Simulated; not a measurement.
## Ti7O3: geometry relaxation (part 1 of 3)

Ti7O3 (slab, 20 atoms in the cell), computed with DFT PBE, scalar-relativistic, plane waves, PAW, no spin polarisation.

The structure derives from an entry of the Crystallography Open Database. It belongs to a series of runs on one base structure; here: (1 0 2) slab, atoms relaxed. Figures and captions count atoms from 1; the log counts them from 0 in places.

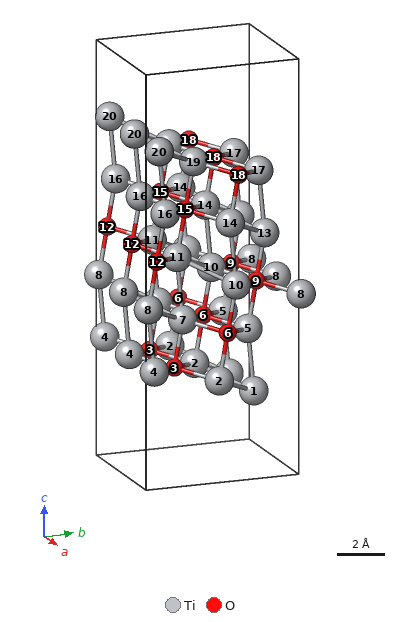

*The input geometry (ball-and-stick view of the 2 × 1 repeat of the cell, with the vacuum cut short, seen slightly off an axis; atoms are numbered from 1 in the order of the input). An atom can appear more than once, as a periodic image.*

**Input file**
```yaml
crystal:
  lattice:
    - [2.9789705412, 0.0, 0.0]
    - [0.0, 7.0507964937, 0.0]
    - [0.0, 0.0, 26.6079095193]
  atoms:
    - { symbol: Ti, position: [0.5, 0.7871161423, 0.2818710728] }
    - { symbol: Ti, position: [0.0, 0.4806448546, 0.3216501798] }
    - { symbol: O, position: [0.5, 0.267760997, 0.3348005219] }
    - { symbol: Ti, position: [0.0, 0.0548771393, 0.347950864] }
    - { symbol: Ti, position: [0.5, 0.7484058516, 0.3877299711] }
    - { symbol: O, position: [0.0, 0.5355219939, 0.4008803132] }
    - { symbol: Ti, position: [0.5, 0.3226381363, 0.4140306552] }
    - { symbol: Ti, position: [0.0, 0.0161668486, 0.4538097623] }
    - { symbol: O, position: [0.5, 0.8032829909, 0.4669601044] }
    - { symbol: Ti, position: [0.0, 0.5903991332, 0.4801104465] }
    - { symbol: Ti, position: [0.5, 0.2839278455, 0.5198895535] }
    - { symbol: O, position: [0.0, 0.0710439879, 0.5330398956] }
    - { symbol: Ti, position: [0.5, 0.8581601302, 0.5461902377] }
    - { symbol: Ti, position: [0.0, 0.5516888425, 0.5859693448] }
    - { symbol: O, position: [0.5, 0.3388049848, 0.5991196868] }
    - { symbol: Ti, position: [0.0, 0.1259211272, 0.6122700289] }
    - { symbol: Ti, position: [0.5, 0.8194498395, 0.652049136] }
    - { symbol: O, position: [0.0, 0.6065659818, 0.6651994781] }
    - { symbol: Ti, position: [0.5, 0.3936821241, 0.6783498202] }
    - { symbol: Ti, position: [0.0, 0.0872108364, 0.7181289272] }
basis:
  ecutwfc: 420
kpoints:
  mp_grid: { grid: [12, 5, 1] }
hamiltonian:
  xc: pbe
scf:
  occupations: { method: gaussian, width: 0.1 }
output:
  forces: true
  eigenvalues: true
  write_density: true
  write_potential: true
  elf: true
  volumetric_format: npy
relax:
  adjacent_minimum: "off"
  f_tol: 0.02
  max_steps: 60
efield:
  axis: 3
  dipole_correction: true
  ramp_width: 0.04
```

Hardware: 4 threads of Intel Xeon (Granite Rapids), 32 GiB of memory available, shared host.

Launched with:
```bash
dft run input.yaml --threads 4 --pin off --max-ram 10240MiB --backend cpu --events-out ev --progress --plain --runs-dir out
```

**Output**
```
Engine: dft, x86_64-unknown-linux-gnu
Pseudopotentials: kind: paw
Pseudopotential: Ti, paw, valence charge 12, recommended cutoff 420 eV (normal), Ti.paw
Pseudopotential: O, paw, valence charge 6, recommended cutoff 420 eV (normal), O.paw
Functional definition: PBE
  parameter kappa = 0.804
  parameter beta = 0.06672455060314922
  exchange = pbe_x(kappa = kappa, mu = beta*pi^2/3)
  correlation = pbe_c(beta = beta)
Crystal: 20 atoms, lattice volume = 558.876 Å³
Basis set: ecut = 420 eV, 10823 PW (Γ), exchange–correlation on 40×96×360 points (8 copies of the dense FFT grid, shifted against one another)
Bands: 123, of which v1, the nominal top of the filled ones, is band 102 counted from 1 (101 counted from 0)
Symmetry: 2 space group operations
k-points: 21 of 60 (time reversal used)
Non-local potential: Ti, projectors of the file, l = 0: 3, l = 1: 2, l = 2: 3, l = 3: 1
Non-local potential: O, projectors of the file, l = 0: 2, l = 1: 2, l = 2: 1
PAW form: soft (Blöchl's): semilocal exchange-correlation on the pseudo side does not see the compensation charge
PAW one-centre angular grid: Ti, 590 points (default); XC on 64 Gauss nodes
PAW one-centre angular grid: O, 110 points (default); XC on 64 Gauss nodes
Initial density: superposition of atomic densities (neutral atoms: chi_scale 0, normalization atom), corrected by the library's trained network
Initial wavefunctions: pseudopotential atomic-orbital guess
Functional: x = pbe(κ = 0.804, μ = 0.2195149727645171), c = pbe(β = 0.06672455060314922)
SCF iter   1: F=—  HF=-38412.106046 eV  |F-HF|=—  |Δ(HF+E_count)|=         —  Δρ=1.02e-2  dr2=3.53e0  ethr=1.77e-3  p=0.000 e·Å  D=1.16e-11 V/Å  ΔV_dip=-0.00 eV  dr2_dipole=1.53e-6  V_vac-E_F(+/−)=3.44/3.44 eV  ⟨swp⟩=8.6  Hψ=11809  notcnv=0
efield: sawtooth ramp at fractional position 0.9800 (placed from the atoms, in the widest stretch of the axis that holds none; the zero of the levels goes with the place), width 0.0400; the density the first Hamiltonian is built on has a dipole p = 0.000 e·Å; the dipole correction subtracts the counter field D = 1.16e-11 V/Å, which shifts the + side's vacuum level by -0.00 eV against the − side's; the planar-averaged density in the ramp window peaks in size at 3.6e-5 e/Å³
preconditioner: auto → LDOS  [metal: Δε(μ)=0.014 eV  Ē_g=4.674 eV  σ=0.100 eV  W_gap=0.08  n_scr=108 (ndim 8)  ℏωp=14.0 eV  f_vac=0.479  D(μ)=16.71/eV (n_scr^D=112)  β→1.0]
SCF iter   2: F=—  HF=-38412.008947 eV  |F-HF|=—  |Δ(HF+E_count)|=   9.71e-2  Δρ=4.78e-3  dr2=2.16e-1  ethr=1.73e-3  p=0.000 e·Å  D=5.59e-6 V/Å  ΔV_dip=-0.00 eV  dr2_dipole=4.83e-7  V_vac-E_F(+/−)=3.31/3.32 eV  ⟨swp⟩=2.0  Hψ=3162  notcnv=0  defer=209
SCF iter   3: F=—  HF=-38412.009686 eV  |F-HF|=—  |Δ(HF+E_count)|=   7.39e-4  Δρ=2.26e-3  dr2=1.04e-1  ethr=1.06e-4  p=0.000 e·Å  D=1.25e-6 V/Å  ΔV_dip=-0.00 eV  dr2_dipole=1.09e-6  V_vac-E_F(+/−)=3.26/3.26 eV  ⟨swp⟩=3.0  Hψ=4835  notcnv=0  defer=213
SCF iter   4: F=—  HF=-38412.008821 eV  |F-HF|=—  |Δ(HF+E_count)|=   8.66e-4  Δρ=8.22e-4  dr2=1.16e-2  ethr=5.07e-5  p=0.000 e·Å  D=6.50e-6 V/Å  ΔV_dip=-0.00 eV  dr2_dipole=6.55e-9  V_vac-E_F(+/−)=3.24/3.24 eV  ⟨swp⟩=2.0  Hψ=2604  notcnv=0  defer=213
SCF iter   5: F=—  HF=-38412.008970 eV  |F-HF|=—  |Δ(HF+E_count)|=   1.49e-4  Δρ=2.97e-4  dr2=1.07e-3  ethr=5.69e-6  p=0.000 e·Å  D=4.96e-6 V/Å  ΔV_dip=-0.00 eV  dr2_dipole=2.17e-8  V_vac-E_F(+/−)=3.21/3.21 eV  ⟨swp⟩=2.0  Hψ=2657  notcnv=0  defer=213
SCF iter   6: F=—  HF=-38412.009678 eV  |F-HF|=—  |Δ(HF+E_count)|=   7.08e-4  Δρ=1.28e-4  dr2=1.16e-4  ethr=5.24e-7  p=0.000 e·Å  D=3.75e-6 V/Å  ΔV_dip=-0.00 eV  dr2_dipole=3.49e-8  V_vac-E_F(+/−)=3.20/3.20 eV  ⟨swp⟩=2.2  Hψ=3219  notcnv=0  defer=164
SCF iter   7: F=—  HF=-38412.009727 eV  |F-HF|=—  |Δ(HF+E_count)|=   4.94e-5  Δρ=5.16e-5  dr2=1.96e-5  ethr=5.67e-8  p=0.000 e·Å  D=2.19e-6 V/Å  ΔV_dip=-0.00 eV  dr2_dipole=5.96e-10  V_vac-E_F(+/−)=3.19/3.19 eV  ⟨swp⟩=2.4  Hψ=3084  notcnv=0  defer=164
SCF iter   8: F=-38412.009736 eV  HF=-38412.009736 eV  |F-HF|=7.25e-7  |Δ(HF+E_count)|=   9.01e-6  Δρ=2.17e-5  dr2=3.75e-6  ethr=4.90e-9  p=0.000 e·Å  D=1.69e-6 V/Å  ΔV_dip=-0.00 eV  dr2_dipole=1.88e-9  V_vac-E_F(+/−)=3.19/3.19 eV  ⟨swp⟩=27.3  Hψ=27819  notcnv=0
SCF 1 converged in 8 iterations: F = -38412.009736 eV  dr2 = 3.75e-6
  greatest PAW one-centre occupation: 0.999 electrons in one spin orbital (limit 2), on the Ti atom at site 3 (counted from 0), in its partial waves of l = 0
relax step   1: F+E_penalty+E_count = -38412.00973559 eV  Δ(F+E_penalty+E_count) = +0.000e0 eV  max|allowed force component| = 7.227e-1 eV/Å  Δτ_max = 0.0000 Å  (8 SCF iters, dr2 threshold 1.00e-5 eV, accepted)
Initial density: handed on by an earlier stage of this run
Initial wavefunctions: those handed on with the density
iter 1 solved again at ethr=1.02e-3 eV; its pass at ethr=3.10e-3 eV (dr2=2.09e0 eV) is discarded
SCF iter   1: F=—  HF=-38412.309139 eV  |F-HF|=—  |Δ(HF+E_count)|=         —  Δρ=1.19e-2  dr2=2.12e0  ethr=1.02e-3  p=0.000 e·Å  D=1.69e-6 V/Å  ΔV_dip=-0.00 eV  dr2_dipole=2.06e-9  V_vac-E_F(+/−)=3.24/3.24 eV  ⟨swp⟩=1.1  Hψ=8583  notcnv=0  defer=74
efield: sawtooth ramp at fractional position 0.9800 (handed on by an earlier solve), width 0.0400; the density the first Hamiltonian is built on has a dipole p = 0.000 e·Å; the dipole correction subtracts the counter field D = 1.69e-6 V/Å, which shifts the + side's vacuum level by -0.00 eV against the − side's; the planar-averaged density in the ramp window peaks in size at 1.5e-6 e/Å³
preconditioner: auto → LDOS  [metal: Δε(μ)=0.007 eV  Ē_g=6.959 eV  σ=0.100 eV  W_gap=0.04  n_scr=108 (ndim 8)  ℏωp=15.1 eV  f_vac=0.490  D(μ)=17.80/eV (n_scr^D=130)  β→1.0]
SCF iter   2: F=—  HF=-38412.173930 eV  |F-HF|=—  |Δ(HF+E_count)|=   1.35e-1  Δρ=5.35e-3  dr2=2.91e-1  ethr=1.02e-3  p=0.000 e·Å  D=5.75e-6 V/Å  ΔV_dip=-0.00 eV  dr2_dipole=1.75e-6  V_vac-E_F(+/−)=3.07/3.07 eV  ⟨swp⟩=3.5  Hψ=3820  notcnv=0  defer=74
SCF iter   3: F=—  HF=-38412.154141 eV  |F-HF|=—  |Δ(HF+E_count)|=   1.98e-2  Δρ=2.43e-3  dr2=7.02e-2  ethr=1.43e-4  p=-0.000 e·Å  D=-8.90e-6 V/Å  ΔV_dip=0.00 eV  dr2_dipole=2.87e-7  V_vac-E_F(+/−)=3.18/3.18 eV  ⟨swp⟩=2.9  Hψ=4484  notcnv=0  defer=163
SCF iter   4: F=—  HF=-38412.147693 eV  |F-HF|=—  |Δ(HF+E_count)|=   6.45e-3  Δρ=8.24e-4  dr2=8.00e-3  ethr=3.44e-5  p=0.000 e·Å  D=2.29e-6 V/Å  ΔV_dip=-0.00 eV  dr2_dipole=1.22e-7  V_vac-E_F(+/−)=3.17/3.17 eV  ⟨swp⟩=2.1  Hψ=3406  notcnv=0  defer=185
SCF iter   5: F=—  HF=-38412.148808 eV  |F-HF|=—  |Δ(HF+E_count)|=   1.12e-3  Δρ=3.25e-4  dr2=9.75e-4  ethr=3.92e-6  p=0.000 e·Å  D=1.08e-6 V/Å  ΔV_dip=-0.00 eV  dr2_dipole=6.31e-8  V_vac-E_F(+/−)=3.18/3.18 eV  ⟨swp⟩=2.0  Hψ=3062  notcnv=0  defer=204
SCF iter   6: F=—  HF=-38412.149076 eV  |F-HF|=—  |Δ(HF+E_count)|=   2.68e-4  Δρ=1.65e-4  dr2=2.59e-4  ethr=4.78e-7  p=0.000 e·Å  D=1.66e-6 V/Å  ΔV_dip=-0.00 eV  dr2_dipole=1.74e-8  V_vac-E_F(+/−)=3.19/3.19 eV  ⟨swp⟩=2.8  Hψ=3487  notcnv=0  defer=204
SCF iter   7: F=-38412.149156 eV  HF=-38412.149149 eV  |F-HF|=7.74e-6  |Δ(HF+E_count)|=   7.26e-5  Δρ=5.44e-5  dr2=2.20e-5  ethr=1.60e-8  p=0.000 e·Å  D=1.44e-6 V/Å  ΔV_dip=-0.00 eV  dr2_dipole=3.54e-10  V_vac-E_F(+/−)=3.19/3.19 eV  ⟨swp⟩=27.0  Hψ=28066  notcnv=0
SCF 2 converged in 7 iterations: F = -38412.149156 eV  dr2 = 2.20e-5
[... from here on the iterations of each SCF are left out, up to the last one ...]
  Residual-converged pass: ⟨swp⟩=1.0  Hψ=2668  notcnv=0  max |occ|·‖R‖ = 7.0e-9 eV (tolerance 1.0e-8 eV)  dr2=2.20e-5  dr2_onsite=6.79e-7  max |Δocc| = 4.3e-11
relax step   2: F+E_penalty+E_count = -38412.14915641 eV  Δ(F+E_penalty+E_count) = -1.394e-1 eV  max|allowed force component| = 6.258e-1 eV/Å  Δτ_max = 0.1998 Å  (7 SCF iters, dr2 threshold 3.26e-5 eV, accepted)
efield: sawtooth ramp at fractional position 0.9800 (handed on by an earlier solve), width 0.0400; the density the first Hamiltonian is built on has a dipole p = 0.000 e·Å; the dipole correction subtracts the counter field D = 1.44e-6 V/Å, which shifts the + side's vacuum level by -0.00 eV against the − side's; the planar-averaged density in the ramp window peaks in size at 5.6e-7 e/Å³
preconditioner: auto → LDOS  [metal: Δε(μ)=0.023 eV  Ē_g=4.793 eV  σ=0.100 eV  W_gap=0.13  n_scr=108 (ndim 8)  ℏωp=14.0 eV  f_vac=0.489  D(μ)=17.92/eV (n_scr^D=130)  β→1.0]
SCF 3 converged in 7 iterations: F = -38412.239684 eV  dr2 = 7.94e-6
relax step   3: F+E_penalty+E_count = -38412.23968366 eV  Δ(F+E_penalty+E_count) = -9.053e-2 eV  max|allowed force component| = 2.352e-1 eV/Å  Δτ_max = 0.0514 Å  (7 SCF iters, dr2 threshold 2.45e-5 eV, accepted)
efield: sawtooth ramp at fractional position 0.9800 (handed on by an earlier solve), width 0.0400; the density the first Hamiltonian is built on has a dipole p = -0.000 e·Å; the dipole correction subtracts the counter field D = -1.46e-7 V/Å, which shifts the + side's vacuum level by +0.00 eV against the − side's; the planar-averaged density in the ramp window peaks in size at 1.1e-6 e/Å³
preconditioner: auto → LDOS  [metal: Δε(μ)=0.018 eV  Ē_g=4.790 eV  σ=0.100 eV  W_gap=0.10  n_scr=108 (ndim 8)  ℏωp=14.0 eV  f_vac=0.488  D(μ)=17.54/eV (n_scr^D=122)  β→1.0]
SCF 4 converged in 7 iterations: F = -38412.259259 eV  dr2 = 1.18e-6
relax step   4: F+E_penalty+E_count = -38412.25925926 eV  Δ(F+E_penalty+E_count) = -1.958e-2 eV  max|allowed force component| = 1.995e-1 eV/Å  Δτ_max = 0.0539 Å  (7 SCF iters, dr2 threshold 7.81e-6 eV, accepted)
efield: sawtooth ramp at fractional position 0.9800 (handed on by an earlier solve), width 0.0400; the density the first Hamiltonian is built on has a dipole p = 0.000 e·Å; the dipole correction subtracts the counter field D = 8.60e-8 V/Å, which shifts the + side's vacuum level by -0.00 eV against the − side's; the planar-averaged density in the ramp window peaks in size at 1.3e-6 e/Å³
preconditioner: auto → LDOS  [metal: Δε(μ)=0.008 eV  Ē_g=4.799 eV  σ=0.100 eV  W_gap=0.05  n_scr=108 (ndim 8)  ℏωp=14.0 eV  f_vac=0.488  D(μ)=17.25/eV (n_scr^D=122)  β→1.0]
SCF 5 converged in 7 iterations: F = -38412.273055 eV  dr2 = 2.50e-6
relax step   5: F+E_penalty+E_count = -38412.27305490 eV  Δ(F+E_penalty+E_count) = -1.380e-2 eV  max|allowed force component| = 7.981e-2 eV/Å  Δτ_max = 0.0251 Å  (7 SCF iters, dr2 threshold 5.62e-6 eV, accepted)
efield: sawtooth ramp at fractional position 0.9800 (handed on by an earlier solve), width 0.0400; the density the first Hamiltonian is built on has a dipole p = 0.000 e·Å; the dipole correction subtracts the counter field D = 3.29e-8 V/Å, which shifts the + side's vacuum level by -0.00 eV against the − side's; the planar-averaged density in the ramp window peaks in size at 2.7e-6 e/Å³
preconditioner: auto → LDOS  [metal: Δε(μ)=0.006 eV  Ē_g=4.797 eV  σ=0.100 eV  W_gap=0.04  n_scr=108 (ndim 8)  ℏωp=14.0 eV  f_vac=0.489  D(μ)=16.51/eV (n_scr^D=112)  β→1.0]
SCF 6 converged in 7 iterations: F = -38412.273806 eV  dr2 = 7.14e-7
relax step   6: F+E_penalty+E_count = -38412.27380618 eV  Δ(F+E_penalty+E_count) = -7.513e-4 eV  max|allowed force component| = 1.161e-1 eV/Å  Δτ_max = 0.0265 Å  (7 SCF iters, dr2 threshold 1.02e-6 eV, accepted)
efield: sawtooth ramp at fractional position 0.9800 (handed on by an earlier solve), width 0.0400; the density the first Hamiltonian is built on has a dipole p = -0.000 e·Å; the dipole correction subtracts the counter field D = -7.86e-8 V/Å, which shifts the + side's vacuum level by +0.00 eV against the − side's; the planar-averaged density in the ramp window peaks in size at 3.0e-6 e/Å³
preconditioner: auto → LDOS  [metal: Δε(μ)=0.015 eV  Ē_g=4.789 eV  σ=0.100 eV  W_gap=0.08  n_scr=108 (ndim 8)  ℏωp=14.0 eV  f_vac=0.488  D(μ)=16.96/eV (n_scr^D=120)  β→1.0]
SCF 7 converged in 6 iterations: F = -38412.274661 eV  dr2 = 9.33e-7
relax step   7: F+E_penalty+E_count = -38412.27466060 eV  Δ(F+E_penalty+E_count) = -8.544e-4 eV  max|allowed force component| = 9.174e-2 eV/Å  Δτ_max = 0.0211 Å  (6 SCF iters, dr2 threshold 2.16e-6 eV, accepted)
efield: sawtooth ramp at fractional position 0.9800 (handed on by an earlier solve), width 0.0400; the density the first Hamiltonian is built on has a dipole p = -0.000 e·Å; the dipole correction subtracts the counter field D = -2.97e-8 V/Å, which shifts the + side's vacuum level by +0.00 eV against the − side's; the planar-averaged density in the ramp window peaks in size at 2.4e-6 e/Å³
preconditioner: auto → LDOS  [metal: Δε(μ)=0.006 eV  Ē_g=4.791 eV  σ=0.100 eV  W_gap=0.03  n_scr=108 (ndim 8)  ℏωp=14.0 eV  f_vac=0.488  D(μ)=17.02/eV (n_scr^D=120)  β→1.0]
SCF 8 converged in 6 iterations: F = -38412.276817 eV  dr2 = 1.05e-6
relax step   8: F+E_penalty+E_count = -38412.27681735 eV  Δ(F+E_penalty+E_count) = -2.157e-3 eV  max|allowed force component| = 1.993e-2 eV/Å  Δτ_max = 0.0115 Å  (6 SCF iters, dr2 threshold 5.25e-6 eV, accepted)
iter 1 solved again at ethr=5.59e-10 eV; its pass at ethr=3.10e-3 eV (dr2=1.14e-6 eV) is discarded
SCF iter   1: F=—  HF=-38412.276295 eV  |F-HF|=—  |Δ(HF+E_count)|=         —  Δρ=1.01e-5  dr2=1.15e-6  ethr=5.59e-10  p=-0.000 e·Å  D=-6.27e-8 V/Å  ΔV_dip=0.00 eV  dr2_dipole=1.97e-11  V_vac-E_F(+/−)=3.13/3.13 eV  ⟨swp⟩=1.0  Hψ=6132  notcnv=0
efield: sawtooth ramp at fractional position 0.9800 (handed on by an earlier solve), width 0.0400; the density the first Hamiltonian is built on has a dipole p = -0.000 e·Å; the dipole correction subtracts the counter field D = -6.27e-8 V/Å, which shifts the + side's vacuum level by +0.00 eV against the − side's; the planar-averaged density in the ramp window peaks in size at 2.4e-6 e/Å³
preconditioner: auto → LDOS  [metal: Δε(μ)=0.007 eV  Ē_g=4.792 eV  σ=0.100 eV  W_gap=0.04  n_scr=108 (ndim 8)  ℏωp=14.0 eV  f_vac=0.488  D(μ)=17.01/eV (n_scr^D=120)  β→1.0]
SCF iter   2: F=—  HF=-38412.276818 eV  |F-HF|=—  |Δ(HF+E_count)|=   5.23e-4  Δρ=9.07e-6  dr2=5.51e-7  ethr=5.59e-10  p=-0.000 e·Å  D=-2.83e-8 V/Å  ΔV_dip=0.00 eV  dr2_dipole=5.04e-12  V_vac-E_F(+/−)=3.13/3.13 eV  ⟨swp⟩=2.0  Hψ=4569  notcnv=0
SCF iter   3: F=—  HF=-38412.276818 eV  |F-HF|=—  |Δ(HF+E_count)|=   4.02e-9  Δρ=4.45e-6  dr2=1.98e-7  ethr=2.70e-10  p=-0.000 e·Å  D=-2.43e-8 V/Å  ΔV_dip=0.00 eV  dr2_dipole=4.03e-12  V_vac-E_F(+/−)=3.13/3.13 eV  ⟨swp⟩=2.0  Hψ=3363  notcnv=0
SCF iter   4: F=-38412.276818 eV  HF=-38412.276818 eV  |F-HF|=4.77e-9  |Δ(HF+E_count)|=   5.53e-8  Δρ=1.71e-6  dr2=1.97e-8  ethr=4.90e-11  p=0.000 e·Å  D=8.95e-9 V/Å  ΔV_dip=-0.00 eV  dr2_dipole=3.82e-13  V_vac-E_F(+/−)=3.13/3.13 eV  ⟨swp⟩=11.5  Hψ=17870  notcnv=0
SCF 9 converged in 4 iterations: F = -38412.276818 eV  dr2 = 1.97e-8
relax step   9: F+E_penalty+E_count = -38412.27681818 eV  Δ(F+E_penalty+E_count) = -8.330e-7 eV  max|allowed force component| = 2.000e-2 eV/Å  Δτ_max = 0.0000 Å  (4 SCF iters, accepted)
```

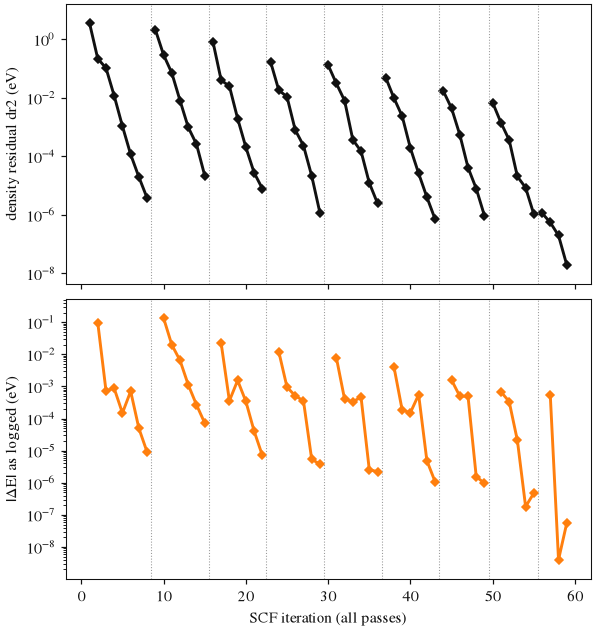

*Convergence of the self-consistent field: density residual dr2 and size of the energy change against the SCF iteration. The dotted lines part the SCF passes of the relaxation: geometry steps, rejected trials and re-solves on a re-selected basis.*

The 9 passes take 4 to 8 iterations each, 59 in all.

Timing: the PBE relaxation behind this (20 atoms in its input) took 4.5 min on 4 threads of Intel Xeon 6975P-C (Granite Rapids). The machine was shared with other jobs. The program was a development build.
